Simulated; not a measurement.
Single-point calculation of Mo2N

Mo2N (R-3m, 3 atoms in the cell), computed with DFT r2SCAN, scalar-relativistic, plane waves, PAW, spin-polarised.

The structure derives from a Materials Project entry. Figures and captions count atoms from 1; the log counts them from 0 in places.

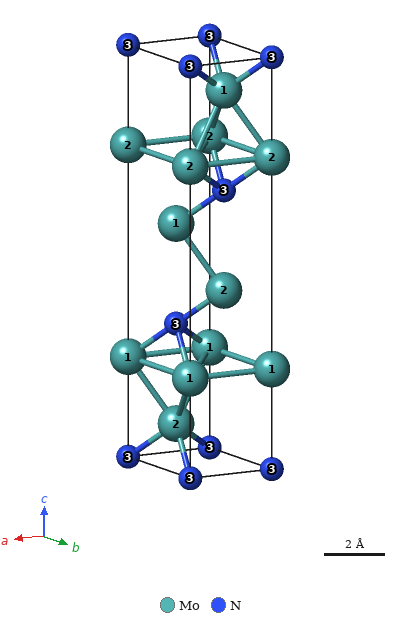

The structure (ball-and-stick view of the cell 3 times as large as that of the calculation, set on its symmetry axes, seen at an oblique angle; atoms are numbered from 1 in the order of the input). An atom can appear more than once, as a periodic image. Near neighbours in the periodic cell (some may lie outside the picture): Mo has 9 Mo at 2.83 to 2.88 Å and 3 N at 2.15 Å; N has 6 Mo at 2.15 Å.

## Input
```yaml
crystal:
  lattice:
    - [1.4407811828, 0.8318354038, 5.0020960731]
    - [-1.4407811828, 0.8318354038, 5.0020960731]
    - [0.0, -1.6636708075, 5.0020960731]
  atoms:
    - { symbol: Mo, position: [0.24289148, 0.24289148, 0.24289148], spin: 1.0 }
    - { symbol: Mo, position: [0.75710852, 0.75710852, 0.75710852], spin: 1.0 }
    - { symbol: "N", position: [0.0, 0.0, 0.0] }
basis:
  ecutwfc: 500
kpoints:
  mp_grid: { grid: [6, 6, 6] }
hamiltonian:
  xc: r2scan
scf:
  occupations: { method: gaussian, width: 0.1 }
  lower_state_search: "off"
output:
  forces: true
  stress: true
  eigenvalues: true
  populations: true
magnetization:
  spin_polarized: true
```

Run on 2 threads of Intel Xeon (Granite Rapids), 32 GiB of memory available, shared host.

Launch command:
```bash
dft run input.yaml --threads 2 --pin off --max-ram 5120MiB --backend cpu --events-out ev --progress --plain --runs-dir out
```

## Log
```
basis.fft_grid_basis auto: the FFT boxes are laid along the combinations [[1, 0, -1], [0, 1, -1], [0, 0, 1]] of the cell's own vectors, 2.882, 2.882 and 5.272 Å long. The dense box has 24×24×40 points. Along the cell's own vectors, as sized, it would have 40×40×40, 2.78 times as many. Of the 12 symmetry operations that the crystal satisfies within crystal.symmetry.tolerance (time reversal apart; of a slab, those that keep its plane) the dense box along the cell's own vectors carries 12, and the one as laid loses 8 of those. basis.fft_grid_basis: typed keeps the cell's own vectors: state it where this run's energies or levels are differenced outside the engine with another run's, or held beside a run that keeps those vectors.
Engine: dft, x86_64-unknown-linux-gnu
Pseudopotentials: kind: paw
Pseudopotential: Mo, paw, valence charge 14, recommended cutoff 500 eV (meta_gga), Mo.paw
Pseudopotential: N, paw, valence charge 5, recommended cutoff 500 eV (meta_gga), N.paw
Functional definition: r2SCAN
  parameter k0 = 0.174
  parameter k1 = 0.065
  parameter a1 = 4.9479
  exchange = r2scan_x(k0 = k0, k1 = k1, a1 = a1)
  correlation = r2scan_c
Crystal: 3 atoms, lattice volume = 35.970 Å³
Basis set: ecut = 500 eV, 895 PW (Γ), FFT grids on a1−a3, a2−a3, a3, exchange–correlation on 96×96×160 points (64 copies of the dense FFT grid, shifted against one another)
Bands: 22, of which v1, the nominal top of the filled ones, is band 17 counted from 1 (16 counted from 0)
Symmetry: 12 space group operations
Space group: R-3m (ITA 166), of the structure as read, at distance tolerance 3.3e-5 Å
Magnetic group: BNS 166.97 (UNI 1327), of the structure as read, at distance tolerance 3.3e-5 Å
k-points: 32 of 216
Non-local potential: Mo, projectors of the file, l = 0: 3, l = 1: 2, l = 2: 2, l = 3: 1
Non-local potential: N, projectors of the file, l = 0: 2, l = 1: 2, l = 2: 1
PAW form: soft (Blöchl's): semilocal exchange-correlation on the pseudo side does not see the compensation charge
PAW frozen core: Mo, regenerated for the run's functional (the file was generated under x = pbe(κ = 0.804, μ = 0.2195149727645171), c = pbe(β = 0.06672455060314922))
PAW frozen core: N, regenerated for the run's functional (the file was generated under x = pbe(κ = 0.804, μ = 0.2195149727645171), c = pbe(β = 0.06672455060314922))
PAW one-centre angular grid: Mo, 590 points (default); XC on 160 Gauss nodes
PAW one-centre angular grid: N, 302 points (default); XC on 160 Gauss nodes
Initial density: superposition of atomic densities (chi_scale 0.1, normalization cell, long waves kept (reshape's long-wave potential 0.07 eV rms))
Starting moments: Σ|m| = 2 μB on 2 of 3 sites
Initial wavefunctions: pseudopotential atomic-orbital guess
Functional: x = r2scan, c = r2scan; τ floored in thin density (d = 2e-4 eV/Å³)
SCF iter   1: F=-10318.157873 eV  HF=-10321.892904 eV  |F-HF|=3.74e0  |Δ(HF+E_count)|=         —  Δρ=8.79e-2 (↑8.79e-2 ↓5.12e-2)  dr2=5.96e0  dr2_τ=1.76e-1  dr2_m=5.60e-1  M=0.529 μB ∫|m|=0.592 μB  β_m=0.30  ethr=3.10e-3  ⟨swp⟩=5.4  Hψ=6487  notcnv=0
preconditioner: auto → Kerker (q_TF=auto, 2.689 Å⁻¹)  [metal: Δε(μ)=0.057 eV  Ē_g=8.791 eV  σ=0.100 eV  W_gap=0.30  n_scr=16 (ndim 8)  ℏωp=25.5 eV  f_vac=0.000  D(μ)=2.40/eV (n_scr^D=28)]
spin=Collinear: Kerker preconditioning applied to the charge; magnetization (m = ρ↑ − ρ↓) channel mixes plain (no charge-response kernel on spin).
SCF iter   2: F=-10319.962587 eV  HF=-10321.159992 eV  |F-HF|=1.20e0  |Δ(HF+E_count)|=   7.33e-1  Δρ=6.02e-2 (↑6.02e-2 ↓3.43e-2)  dr2=2.45e0  dr2_τ=2.72e-2  dr2_m=3.42e-1  M=0.342 μB ∫|m|=0.439 μB  β_m=0.30  ethr=3.10e-3  ⟨swp⟩=2.0  Hψ=3015  notcnv=0  defer=51  κ⁻¹=1.0e0(r=1)
SCF iter   3: F=-10320.560797 eV  HF=-10320.887975 eV  |F-HF|=3.27e-1  |Δ(HF+E_count)|=   2.72e-1  Δρ=3.27e-2 (↑3.27e-2 ↓2.61e-2)  dr2=7.38e-1  dr2_τ=2.31e-2  dr2_m=1.85e-1  M=0.293 μB ∫|m|=0.391 μB  β_m=0.30  ethr=3.10e-3  ⟨swp⟩=2.6  Hψ=2708  notcnv=0  defer=51  κ⁻¹=7.4e-3(r=2)
SCF iter   4: F=-10320.900138 eV  HF=-10320.878539 eV  |F-HF|=2.16e-2  |Δ(HF+E_count)|=   9.44e-3  Δρ=1.93e-2 (↑1.86e-2 ↓1.93e-2)  dr2=7.41e-2  dr2_τ=4.89e-3  dr2_m=9.69e-2  M=0.272 μB ∫|m|=0.357 μB  β_m=0.30  ethr=2.23e-3  ⟨swp⟩=2.3  Hψ=2800  notcnv=0  defer=51  κ⁻¹=1.3e-3(r=3)
SCF iter   5: F=-10320.903492 eV  HF=-10320.905482 eV  |F-HF|=1.99e-3  |Δ(HF+E_count)|=   2.69e-2  Δρ=1.52e-2 (↑1.12e-2 ↓1.52e-2)  dr2=4.48e-2  dr2_τ=1.91e-3  dr2_m=5.44e-2  M=0.239 μB ∫|m|=0.317 μB  β_m=0.30  ethr=2.25e-4  ⟨swp⟩=2.0  Hψ=2451  notcnv=0  defer=51  κ⁻¹=5.6e-4(r=4)
SCF iter   6: F=-10320.932783 eV  HF=-10320.914487 eV  |F-HF|=1.83e-2  |Δ(HF+E_count)|=   9.01e-3  Δρ=9.89e-3 (↑9.89e-3 ↓9.64e-3)  dr2=1.74e-3  dr2_τ=6.36e-4  dr2_m=3.11e-2  M=0.214 μB ∫|m|=0.283 μB  β_m=0.30  ethr=1.36e-4  ⟨swp⟩=2.0  Hψ=2170  notcnv=0  defer=51  κ⁻¹=1.2e-5(r=5)
SCF iter   7: F=-10320.935571 eV  HF=-10320.924527 eV  |F-HF|=1.10e-2  |Δ(HF+E_count)|=   1.00e-2  Δρ=7.49e-3 (↑7.49e-3 ↓7.40e-3)  dr2=3.06e-4  dr2_τ=2.56e-4  dr2_m=1.81e-2  M=0.192 μB ∫|m|=0.253 μB  β_m=0.30  ethr=5.28e-6  ⟨swp⟩=2.4  Hψ=2538  notcnv=0  defer=51  κ⁻¹=8.2e-6(r=6)
SCF iter   8: F=-10320.936926 eV  HF=-10320.930330 eV  |F-HF|=6.60e-3  |Δ(HF+E_count)|=   5.80e-3  Δρ=5.74e-3 (↑5.73e-3 ↓5.74e-3)  dr2=1.87e-5  dr2_τ=1.44e-4  dr2_m=1.08e-2  M=0.172 μB ∫|m|=0.227 μB  β_m=0.55  ethr=9.28e-7  ⟨swp⟩=2.5  Hψ=2509  notcnv=0  defer=51
Mixer restart at iter 8: flushing history
spin-set hold released at iteration 8 (site moments contracting): the magnetisation degrees of freedom join the quasi-Newton model from the next iteration; the mixer history was flushed
SCF iter   9: F=-10320.938365 eV  HF=-10320.935808 eV  |F-HF|=2.56e-3  |Δ(HF+E_count)|=   5.48e-3  Δρ=3.38e-3 (↑3.38e-3 ↓3.37e-3)  dr2=1.28e-5  dr2_τ=8.38e-5  dr2_m=3.75e-3  M=0.145 μB ∫|m|=0.190 μB  β_m=1.20  ethr=5.65e-8  ⟨swp⟩=3.1  Hψ=2684  notcnv=0  defer=51  κ⁻¹=1.0e0(r=1)
SCF iter  10: F=-10320.940274 eV  HF=-10320.939421 eV  |F-HF|=8.53e-4  |Δ(HF+E_count)|=   3.61e-3  Δρ=6.69e-4 (↑6.69e-4 ↓6.37e-4)  dr2=6.81e-6  dr2_τ=1.91e-5  dr2_m=1.36e-4  M=0.083 μB ∫|m|=0.106 μB  β_m=1.20  ethr=3.88e-8  ⟨swp⟩=3.0  Hψ=2996  notcnv=0  defer=51  κ⁻¹=7.0e-3(r=2)
SCF iter  11: F=-10320.940820 eV  HF=-10320.940398 eV  |F-HF|=4.22e-4  |Δ(HF+E_count)|=   9.76e-4  Δρ=2.94e-4 (↑2.94e-4 ↓2.71e-4)  dr2=4.05e-6  dr2_τ=2.60e-6  dr2_m=2.39e-5  M=0.048 μB ∫|m|=0.059 μB  β_m=1.20  ethr=2.06e-8  ⟨swp⟩=3.0  Hψ=3380  notcnv=0  defer=51  κ⁻¹=1.3e-3(r=3)
SCF iter  12: F=-10320.941020 eV  HF=-10320.940893 eV  |F-HF|=1.27e-4  |Δ(HF+E_count)|=   4.95e-4  Δρ=1.33e-4 (↑1.33e-4 ↓1.26e-4)  dr2=1.69e-6  dr2_τ=5.59e-7  dr2_m=4.77e-6  M=0.022 μB ∫|m|=0.026 μB  β_m=0.69  ethr=1.23e-8  ⟨swp⟩=3.0  Hψ=3380  notcnv=0  defer=51  κ⁻¹=3.5e-4(r=4)
SCF iter  13: F=-10320.941069 eV  HF=-10320.941055 eV  |F-HF|=1.40e-5  |Δ(HF+E_count)|=   1.62e-4  Δρ=2.74e-5 (↑2.02e-5 ↓2.74e-5)  dr2=3.22e-7  dr2_τ=8.05e-9  dr2_m=1.12e-7  M=0.001 μB ∫|m|=0.001 μB  β_m=1.20  ethr=5.12e-9  ⟨swp⟩=3.0  Hψ=3386  notcnv=0  defer=51  κ⁻¹=3.0e-5(r=5)
SCF iter  14: F=-10320.941070 eV  HF=-10320.941068 eV  |F-HF|=1.97e-6  |Δ(HF+E_count)|=   1.25e-5  Δρ=1.15e-5 (↑1.02e-5 ↓1.15e-5)  dr2=1.03e-7  dr2_τ=3.18e-9  dr2_m=1.76e-8  M=-0.001 μB ∫|m|=0.001 μB  β_m=1.20  ethr=3.03e-10  ⟨swp⟩=9.7  Hψ=6662  notcnv=0  κ⁻¹=6.8e-6(r=6)
SCF iter  15: F=-10320.941070 eV  HF=-10320.941070 eV  |F-HF|=1.63e-7  |Δ(HF+E_count)|=   1.96e-6  Δρ=8.04e-6 (↑6.78e-6 ↓8.04e-6)  dr2=4.04e-8  dr2_τ=1.77e-9  dr2_m=1.15e-8  M=-0.001 μB ∫|m|=0.001 μB  β_m=0.30  ethr=3.03e-10  ⟨swp⟩=5.0  Hψ=5985  notcnv=0  κ⁻¹=1.9e-6(r=7)
SCF iter  16: F=-10320.941070 eV  HF=-10320.941070 eV  |F-HF|=3.16e-7  |Δ(HF+E_count)|=   6.82e-8  Δρ=3.30e-6 (↑3.30e-6 ↓3.28e-6)  dr2=7.08e-9  dr2_τ=1.73e-10  dr2_m=1.60e-9  M=-0.000 μB ∫|m|=0.000 μB  β_m=0.41  ethr=1.22e-10  ⟨swp⟩=5.0  Hψ=6116  notcnv=0  κ⁻¹=1.8e-7(r=8)
iter 17 did not close the SCF: its close was put off for a magnetic moment that had not settled (scf_convergence_deferred on its scf_iter line)
SCF iter  17: F=-10320.941070 eV  HF=-10320.941070 eV  |F-HF|=1.01e-7  |Δ(HF+E_count)|=   2.28e-7  Δρ=1.90e-6 (↑1.90e-6 ↓1.71e-6)  dr2=1.43e-9  dr2_τ=4.46e-11  dr2_m=6.20e-10  M=-0.000 μB ∫|m|=0.000 μB  β_m=1.04  ethr=2.15e-11  ⟨swp⟩=3.0  Hψ=3808  notcnv=0  κ⁻¹=1.7e-7(r=8)
SCF iter  18: F=-10320.941070 eV  HF=-10320.941070 eV  |F-HF|=1.29e-8  |Δ(HF+E_count)|=   9.22e-8  Δρ=7.21e-7 (↑7.21e-7 ↓5.56e-7)  dr2=3.09e-10  dr2_τ=9.80e-12  dr2_m=3.03e-11  M=-0.000 μB ∫|m|=0.000 μB  ethr=4.32e-12  ⟨swp⟩=1.0  Hψ=4102  notcnv=0
WARN: the starting moments were not kept: the SCF closed with an absolute magnetisation of 3.0e-5 μB, where they sum to 2 μB in size (2 sites). That is at most 0.1 of that sum. Measured as dr2_m measures the in/out step, that magnetisation stands 1.7e-10 eV from none, at or under the dr2_threshold of 1.0e-7 eV: it is no larger than a step whose dr2_m would equal this threshold. The system may hold no moment; this SCF shows only that its start led to no more than that. To try another start: raise the starting moments (crystal.atoms[].spin, magnetization.per_species, magnetization.initial_magnetization, or on a non-collinear deck that types none of these the spinor_matrix: blocks that start its atoms; where the total moment is fixed, keep their sum and leave initial_magnetization as it is; typed ones take the place of any that the run laid by itself, positive ones on a crystal's lanthanoids without a Hubbard term where scf.initial_density.shell_occupations: [] is typed) or, if the notice of its spin-set hold's release reads "site moments contracting" or "site moments show no strong build", lengthen the hold (scf.mixing.spin_hold: { on: { confirm: 4 } }). Each may lead to a state that holds a moment. A second SCF, from the converged charge density, with the starting moments and any scf.initial_density.shell_occupations laid on it anew, would have followed, and was not run: the deck does not ask for one (magnetization.retry_lost_moments is false, the default). To let it run, set magnetization.retry_lost_moments: true and run the deck again, where that key's refused combinations let it; where memory then withholds it, that run's warning says so.
SCF 1 converged in 18 iterations: F = -10320.941070 eV  dr2 = 3.09e-10
  greatest PAW one-centre occupation: 0.997 electrons in one spin orbital (limit 2), on the Mo atom at site 1 (counted from 0), in its partial waves of l = 0
```

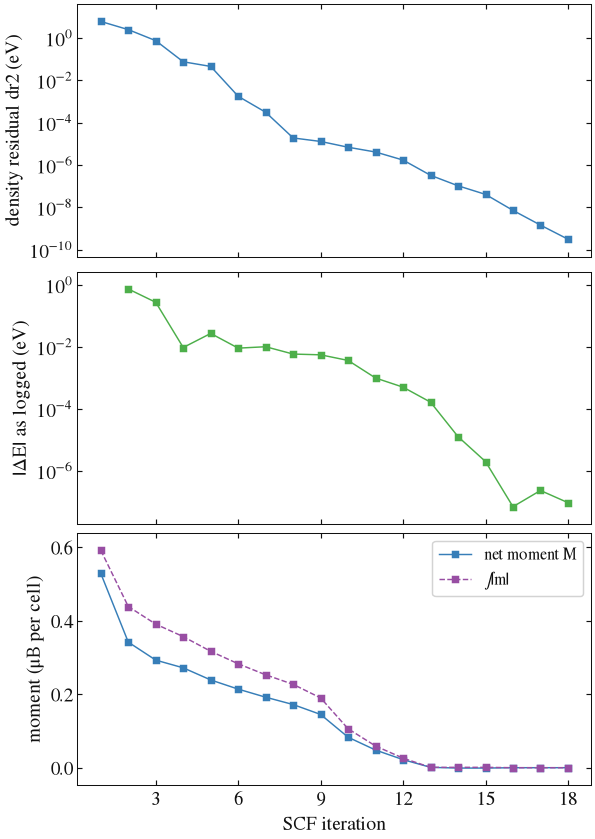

Convergence of the self-consistent field: density residual dr2, size of the energy change and magnetic moment against the SCF iteration. The residual falls at every step. The net moment goes from 0.5 to 0.0 μB per cell, and ∫|m| falls to zero.

```
this state was not tested for a lower state beside it, because the mixer in use, unlike msr1, does not test its closes by its own steps (another_mixer; see scf.mixing.algorithm and scf.lower_state_search)
SCF converged after 18 iterations
Magnetization: -0.0000 μB (16.5000 up, 16.5000 down)
Absolute magnetization: 0.0000 μB (∫|ρ↑−ρ↓|, with the PAW one-centre terms)
Spin contamination: 0.0000 ħ² per cell (⟨S²⟩ above its minimum at these occupations)
Per-site moments (μB) at R_I (Å): [(-8.451999371149226e-6, 0.8856542097198811), (-8.451999371055128e-6, 0.8856542097198807), (-6.510410354068201e-7, 0.8856542097198807)]
Free energy (F): -10320.941070 eV
Harris-Foulkes:  -10320.941070 eV  (|F-HF|=1.29e-8)
Internal energy: -10320.931618 eV  (E = F + TS)
E sigma→0 (E₀):  -10320.936344 eV
Entropy (-TS):   -0.009452 eV (-3.151 meV/atom)
Fermi energy:    20.673061 eV
--- Per-component energies (eV) ---
  E_band       = -104.952542
  E_kinetic    = 1013.095083
  E_local      = -1669.919646  (includes V_loc(G=0)·N_el)
  E_nonlocal   = 329.147171
  E_hartree    = 544.737971
  E_xc         = -417.253124
  E_vxc        = -597.352798  (∫ρ·V_xc dr)
  E_paw        = -6562.818623  (= ΣΔE_a)
  E_vpaw       = -307.852567  (= ΣTr[D̂ρ^β])
  E_aug_tail   = 0.000021  (compensation charges beyond the density's cutoff)
  E_vtau       = 38.454454  (kinetic-family band-sum trace: ∫τ·v_τ [+ j·A + Jᵃ·Aᵃ] dr)
  E_ewald      = -3557.448498
  E_core_change = -0.471972  (= ΣΔE_core)
  E_smearing   = -0.009452  (= −TS)
  E_closure    = 0.000000  (closes the sum)
  Σ components = -10320.941070   (vs F -10320.941070, Δ=0.00e0)
--- Forces (eV/Å), atoms counted from 1 ---
  atom   1  Mo     0.00000000    -0.00000000    -0.09393159
  atom   2  Mo     0.00000000     0.00000000     0.09393159
  atom   3  N      0.00000000     0.00000000     0.00000000
  max |Σ_I F_I| component: 2.10e-29 eV/Å
--- Stress (GPa, compression-positive) ---
       -1.419784       0.000000       0.000000
        0.000000      -1.419784       0.000000
       -0.000000       0.000000      -0.483221
  P = ⅓ Tr σ = -1.1076 GPa (-11.076 kbar)
--- Band table (eV; the first three rows and the last of 64) ---
  k-point 0 ↑: bands = ["-42.7594", "-42.6050", "-16.6302", "-15.6180", "-15.5935", "-15.5935", "-15.4840", "-15.4840", "2.9164", "12.7235", "15.4399", "15.4399", "16.3745", "18.8697", "19.2320", "19.2320", "20.2059", "21.3502", "21.3502", "21.7053", "21.7053", "24.6049"]
  k-point 1 ↑: bands = ["-42.7160", "-42.5813", "-16.5217", "-15.8574", "-15.7440", "-15.6478", "-15.6138", "-15.5399", "3.1729", "13.2508", "14.3039", "15.4948", "17.0623", "18.4676", "18.9317", "19.1136", "19.7924", "21.2352", "21.3015", "22.0313", "23.2422", "24.3597"]
  k-point 2 ↑: bands = ["-42.6216", "-42.5402", "-16.3276", "-16.2917", "-16.1816", "-15.7538", "-15.7151", "-15.6509", "3.6037", "13.2397", "13.5918", "15.3999", "16.6989", "17.5177", "19.0530", "19.2249", "20.3935", "22.3199", "22.6455", "22.7319", "24.2696", "25.9279"]
  k-point 31 ↓: bands = ["-42.7258", "-42.6395", "-16.2869", "-15.9912", "-15.5785", "-15.5785", "-15.4995", "-15.4995", "3.1100", "12.3479", "15.6609", "15.6609", "16.4130", "18.5166", "19.2706", "19.2706", "20.3111", "20.3111", "20.9860", "22.0305", "22.0305", "24.9666"]
--- Löwdin populations: 3 sites ---
  site symbol       q [e]    m [muB]
     0     Mo     13.5884    -0.0000
     1     Mo     13.5884    -0.0000
     2      N      5.6575    -0.0000
  spilling = 0.005024 (of n_electrons = 33.000000)
```

## File populations.tsv
```
# site	symbol	l	j	q_up	q_dn
# orbitals = lowdin
# n_electrons = 33.000000
# spilling = 0.005024
0	Mo	0_4S	-	0.974282	0.974282
0	Mo	0_5S	-	0.292876	0.292876
0	Mo	1_4P	-	2.992970	2.992970
0	Mo	2_4D	-	2.534053	2.534067
1	Mo	0_4S	-	0.974282	0.974282
1	Mo	0_5S	-	0.292876	0.292876
1	Mo	1_4P	-	2.992970	2.992970
1	Mo	2_4D	-	2.534053	2.534067
2	N	0_2S	-	0.763396	0.763396
2	N	1_2P	-	2.065329	2.065330
```

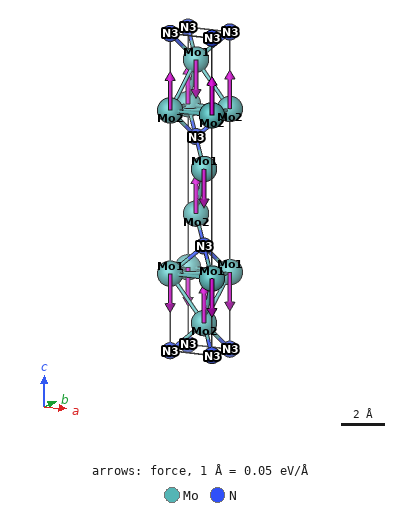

Forces on the atoms as pink arrows (ball-and-stick view of the cell 3 times as large as that of the calculation, set on its symmetry axes, seen slightly off an axis; atoms are numbered from 1 in the order of the input). The largest act on Mo1, Mo2 (0.09 eV/Å). The geometry is not a stationary point of this energy.

## Key numbers

- outcome: converged
- space group (tolerance 0.01 Å): R-3m (166)
- electrons treated: 33
- free energy: −10320.9411 eV
- Fermi energy: 20.673 eV
- gap on the k-point mesh: none (metallic)
- net moment of the cell: 0.00 μB
- integrated absolute moment: 0.00 μB
- pressure: −1.11 GPa
- largest force (length of the vector): 0.094 eV/Å
- wall time: 5.2 s (CPU time 9.6 s)
- peak memory: 0.49 GiB

## Remarks

The electronic state found may not be the lowest one. Warnings of the run: some starting moments were not kept; the state was not tested for a lower one.
